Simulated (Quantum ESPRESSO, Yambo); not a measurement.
# Quasiparticle gap of MoSe2 (P6_3/mmc) in Yambo, part 3 of 3

Aim: the G0W0 gap of MoSe2 (P6_3/mmc) on PBE, step by step.

Quantum ESPRESSO 7.5 and Yambo 5.3.0; PBE and many-body steps on it, plane waves. Known limits of the many-body steps: not at the basis limit; no spin-orbit coupling; coarse k mesh.

So far. Step 3 (Bands along the symmetry lines): The gap is 0.843 eV, as in the run before at this level. Step 4 (Empty states on the mesh, 3×3×1 mesh, 158 bands): On this mesh the gap is 1.184 eV. The earlier step found 0.843 eV, so this mesh misses an edge.

The database entry behind the starting cell has ideal inner coordinates that were not refined, so it need not match the best structure at ambient conditions.

**6. Screening and self-energy, 3×3×1 mesh, 158 bands, screening to 95.2 eV**

G0W0 replaces the xc potential by the self-energy, built once from these orbitals. Only a window of levels is corrected, while the sums run over the empty bands that the input names.

This step: G0W0 on PBE, plane waves, norm-conserving pseudopotentials.

gw1.in reads:

```
HF_and_locXC
gw0
dyson
ppa
em1d
rim_cut
RandQpts= 1000000
RandGvec= 1 RL
EXXRLvcs= 104 Ry
VXCRLvcs= 416 Ry
Chimod= "HARTREE"
% BndsRnXp
 1 | 158 |
%
NGsBlkXp= 7 Ry
% LongDrXp
 1 | 1 | 1 |
%
% GbndRnge
 1 | 158 |
%
DysSolver= "n"
ExtendOut
PPAPntXp= 27.21138 eV
% QPkrange
 1 | 1 | 61 | 64 |
 3 | 3 | 61 | 64 |
%
```

On the command line:

```bash
$ OMP_NUM_THREADS=2 mpirun -n 4 yambo -F gw1.in -J gw1 -C gw1 > gw1.log
```

What it wrote:

```text
 Yambo, version 5.3.0

 [02] CORE Variables Setup
 =========================

  [... cell, symmetries and grids as in the set-up ...]

  [02.05] Energies & Occupations
  ==============================

  [X] === General ===
  [X] Electronic Temperature                        :  0.000000  0.000000 [eV K]
  [X] Bosonic    Temperature                        :  0.000000  0.000000 [eV K]
  [X] Finite Temperature mode                       : no
  [X] El. density                                   :  0.10267E+25 [cm-3]
  [X] Fermi Level                                   :  13.56666 [eV]

  [X] === Gaps and Widths ===
  [X] Conduction Band Min                           :  1.183936 [eV]
  [X] Valence Band Max                              :  0.000000 [eV]
  [X] Filled Bands                                  :   62
  [X] Empty Bands                                   :   63  158
  [X] Direct Gap                                    :  1.441689 [eV]
  [X] Direct Gap localized at k                     :  3
  [X] Indirect Gap                                  :  1.183936 [eV]
  [X] Indirect Gap between kpts                     :  1  3
  [X] Last valence band width                       :  1.264848 [eV]
  [X] 1st conduction band width                     :  1.309470 [eV]

 [03] Transferred momenta grid and indexing
 ==========================================

 IBZ Q-points                                      :  3
 BZ  Q-points                                      :   9

 K/Q-points units:
 rlu = crystal or reduced units; cc = cartesian coordinates; iku = interal k-units

 Q [1]          [rlu]:  0.000000  0.000000  0.000000
 Q [2]          [rlu]: -0.83903E-17  0.33333       0.0000
 Q [3]          [rlu]:  0.333333  0.333333  0.000000

 [04] Coloumb potential Random Integration (RIM)
 ===============================================

  [04.01] RIM initialization
  ==========================

  * Diagonal components only detected *

  8 x (sBL volume)        :  0.270524 [a.u.]
  sBZ random points       :  1000000
  Points outside the sBZ  :   7981908
  RL volume               :  0.304340 [a.u.]
  Integrated volume       :  0.305030 [a.u.]

  [04.02] RIM integrals
  =====================

  Gamma point sphere radius             :  0.117315 [a.u.]
  Points outside the sphere             :   799865
  [Int_sBZ(q=0) 1/q^2]*(Vol_sBZ)^(-1/3) =:  7.613050
                                 should be <:  7.795600

  Summary of Coulomb integrals for non-metallic bands |Q|[au] RIM/Bare

  Q [1] 0.100000E-4 0.976583 * Q [2] 0.389222 1.110879
  Q [3] 0.674152 1.037922

 [05] Dipoles
 ============

  [05.01] Setup: observables and procedures
  =========================================

  [WARNING] [x,Vnl] slows the Dipoles computation. To neglect it rename the ns.kb_pp file

 [06] Dynamic Dielectric Matrix (PPA)
 ====================================

 [WR./gw1//ndb.pp]---------------------------------------------------------------
  Brillouin Zone Q/K grids (IBZ/BZ)                :   3   9   3   9
  RL vectors                                       :  17459 [WF]
  Coulomb cutoff potential                         : none
  Electronic Temperature                           :  0.000000 [K]
  Bosonic    Temperature                           :  0.000000 [K]
  PPA    diel. fun.  energies                      : Perdew, Burke & Ernzerhof(X)+Perdew, Burke & Ernzerhof(C)
  wavefunctions                                    : Perdew, Burke & Ernzerhof(X)+Perdew, Burke & Ernzerhof(C)
  Global Gauge                                     : length
  X matrix size                                    :  279
  X band range                                     :    1  158
  X e/h energy range                               : -1.000000 -1.000000 [eV]
  X Time ordering                                  : R
  X Hxc Kernel                                     : HARTREE
  X Drude frequency                                :  0.000000  0.000000
  X poles                                          :  100.0000 [o/o]
  RL vectors in the sum                            :  17459
  [r,Vnl] included                                 : yes
  Field direction                                  :  0.577350E-5  0.577350E-5  0.577350E-5
  BZ energy Double Grid                            : no
  BZ energy DbGd points                            : 0
  BZ Q point size factor                           : -1.000000
  X Optical Averaged directions                    : none

 [07] Local Exchange-Correlation + Non-Local Fock
 ================================================

 [VXC] Plane waves :  116841
 [EXS] Plane waves :  14605

 QP @ state[ 1 ] K range:  1  1
 QP @ state[ 1 ] b range:   61   64
 QP @ state[ 2 ] K range:  3  3
 QP @ state[ 2 ] b range:   61   64

 [xc] Functional : Perdew, Burke & Ernzerhof(X)+Perdew, Burke & Ernzerhof(C)
 [xc] LIBXC used to calculate xc functional
  PP Number of Atomic Species                      :  2
  NLCC RL compoments                               :  116841
  PP Number of Atomic Species                      :  2
  NLCC RL compoments                               :  116841

 [xc] E_xc :  -116.8913 [Ha]
      E_xc :  -233.7827 [Ry]

  Local XC kind (lXC) : Perdew, Burke & Ernzerhof(X)+Perdew, Burke & Ernzerhof(C)
  Non-Local XC kind (nlXC) : Hartree-Fock

  Corrections @ K [1] :  [eV]
 <61|nlXC|61> = -16.92666 -0.64150E-17 <61|lXC|61> = -14.86144 -0.18882E-15
 <62|nlXC|62> = -17.34485  0.84139E-17 <62|lXC|62> = -16.90853  0.37763E-15
 <63|nlXC|63> = -11.96661 -0.28927E-17 <63|lXC|63> = -16.45466  0.28323E-15
 <64|nlXC|64> = -11.96658 -0.59177E-17 <64|lXC|64> = -16.45464  0.37763E-15

  Corrections @ K [3] :  [eV]
 <61|nlXC|61> = -16.93107  0.26146E-17 <61|lXC|61> = -16.11876  0.94408E-16
 <62|nlXC|62> = -17.41808  0.68539E-17 <62|lXC|62> = -16.69631  0.18882E-15
 <63|nlXC|63> = -12.82701 -0.66048E-17 <63|lXC|63> = -17.61151 -0.16959E-24
 <64|nlXC|64> = -12.82701 -0.24282E-17 <64|lXC|64> = -17.61151  0.94408E-16

  [07.01] Hartree-Fock occupations report
  =======================================

  [Hartree-Fock] === General ===
  [Hartree-Fock] Electronic Temperature             :  0.000000  0.000000 [eV K]
  [Hartree-Fock] Bosonic    Temperature             :  0.000000  0.000000 [eV K]
  [Hartree-Fock] Finite Temperature mode            : no
  [Hartree-Fock] El. density                        :  0.10267E+25 [cm-3]
  [Hartree-Fock] Fermi Level                        :  13.56666 [eV]

  [Hartree-Fock] === Gaps and Widths ===
  [Hartree-Fock] Conduction Band Min                :  1.293333 [eV]
  [Hartree-Fock] Valence Band Max                   : -0.436313 [eV]
  [Hartree-Fock] Filled Bands                       :   62
  [Hartree-Fock] Empty Bands                        :   63  158
  [Hartree-Fock] Direct Gap                         :  2.558181 [eV]
  [Hartree-Fock] Direct Gap localized at k          :  2
  [Hartree-Fock] Indirect Gap                       :  1.729646 [eV]
  [Hartree-Fock] Indirect Gap between kpts          :  1  2
  [Hartree-Fock] Last valence band width            :  0.828535 [eV]
  [Hartree-Fock] 1st conduction band width          :  5.688128 [eV]

 [08] Dyson equation: Newton solver
 ==================================

  [08.01] G0W0 (W PPA)
  ====================

  [  GW  ] Bands range     :    1  158
  [GW/PPA] G damping       :  0.100000 [eV]

  QP @ state[ 1 ] K range:  1  1
  QP @ state[ 1 ] b range:   61   64
  QP @ state[ 2 ] K range:  3  3
  QP @ state[ 2 ] b range:   61   64

   Sc/G bands                                       :    1  158
   Sc/G damping                                     :  0.100000 ev
   Sc bands terminator                              : no
   Sx RL components                                 :  14605

   QP @ state[ 1 ] K range                          :  1  1
   QP @ state[ 1 ] b range                          :   61   64
   QP @ state[ 2 ] K range                          :  3  3
   QP @ state[ 2 ] b range                          :   61   64
   GF energies kind                                 : Perdew, Burke & Ernzerhof(X)+Perdew, Burke & Ernzerhof(C)
   GF WF`s kind                                     : Perdew, Burke & Ernzerhof(X)+Perdew, Burke & Ernzerhof(C)
   Xs energies kind                                 : Perdew, Burke & Ernzerhof(X)+Perdew, Burke & Ernzerhof(C)
   Xs WF`s kind                                     : Perdew, Burke & Ernzerhof(X)+Perdew, Burke & Ernzerhof(C)

 [11] Game Over & Game summary
```

Numbers from this step:

| Quantity | Value |
| --- | --- |
| G0W0 gap on the points computed | 1.734 eV |
| starting gap on the mesh | 1.184 eV |
| k of the valence top | 0, 0, 0 |
| k of the conduction bottom | 0.3333, 0.3333, 0 |
| least direct G0W0 gap on the computed points | 1.990 eV |
| Z at the valence top | 0.7831 |
| Z at the conduction bottom | 0.7759 |

The gap on the mesh goes from 1.18 eV to 1.73 eV, a correction of +0.55 eV. The start differs from the 0.84 eV found before because the two sample other k points.

Limits: finite bands, cutoff and mesh; no spin-orbit coupling; coarse k mesh. v1 is the top filled band, c1 the lowest empty one. Levels before and after the correction, in eV, zero at the valence-band top of each column:

```csv
,conduction bottom,valence top
Kohn-Sham,1.18,0.00
G0W0,1.73,0.00
```

```csv
,level,energy (eV)
Kohn-Sham,Γ v2,-0.758
Kohn-Sham,Γ v1,0.000
Kohn-Sham,Γ c1-c2,2.493
Kohn-Sham,(0.333 0.333 0) v2,-0.469
Kohn-Sham,(0.333 0.333 0) v1,-0.258
Kohn-Sham,(0.333 0.333 0) c1-c2,1.184
G0W0,Γ v2,-1.159
G0W0,Γ v1,0.000
G0W0,Γ c1-c2,2.947
G0W0,(0.333 0.333 0) v2,-0.531
G0W0,(0.333 0.333 0) v1,-0.256
G0W0,(0.333 0.333 0) c1-c2,1.734
```

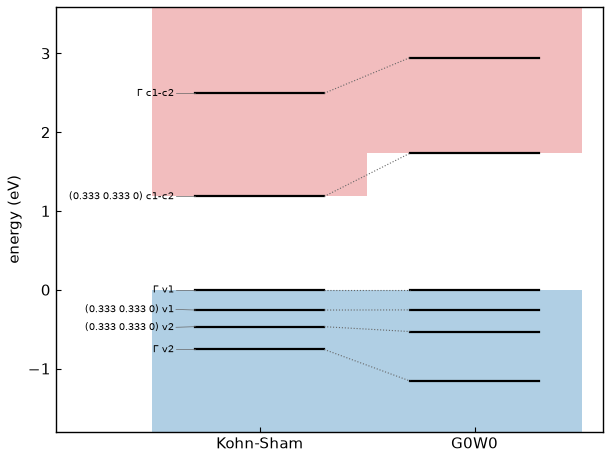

Levels before and after the correction. Shaded: valence and conduction bands.

**7. Where the time went**

Times are wall times on the hardware named with each run, good to a factor of about two.

```csv
step,time,memory (GiB)
ground state,70 s,1.7
bands along the symmetry lines,63 s,1.5
empty states on the mesh,18 s,1.1
```

**8. Results**

| Item | Value |
| --- | --- |
| PBE gap | 0.84 eV, indirect |
| G0W0 gap on the mesh | 1.73 eV |
| G0W0 gap over the zone (rigid shift) | 1.39 eV |
| GW settings | 3×3×1 mesh, 158 bands, screening to 95.2 eV, Godby-Needs plasmon pole |
| known limits | not at the basis limit; no spin-orbit coupling; coarse k mesh |

G0W0 moves the gap on the mesh from 1.18 eV to 1.73 eV (+0.55 eV), with Z of 0.78 and 0.78 at the edges. The mesh misses the band edges by 0.34 eV in all; a rigid shift gives 1.39 eV for the zone. Only 2 of the mesh's irreducible points were corrected, so a valley elsewhere could overtake. Bands and cutoff are finite, so the gap is not at the basis limit. The miss can reach some tenths of an eV and take either sign; the mesh is an error of its own. In the G0W0 run levels were corrected at 2 k points alone, so a gap called «on the mesh» is the least over those, and an edge elsewhere would be missed. A denser mesh or path gives a starting gap of 0.84 eV: the GW mesh misses a band edge, so its gaps are not the fundamental one. The 3×3×1 mesh is coarse for this cell, which bears on the long-range parts of exchange and screening. The many-body steps are scalar-relativistic: spin-orbit coupling is not in them.

[Paths, hosts, dates, memory and timing lines, banners, echoed tables and standing remarks are left out of the program output.]

[Logs are printed without paths, hosts, clocks, repeated set-up lines and the standing remarks that a program may print on its own settings, such as how far it seeks lower states.]

[Runs of the session that timed out or met a known fault of the program may be left out.]

[Hosts, paths, dates, database ids (printed as entryN), source tags and the programs' standing remarks are cut or masked in the printed files.]
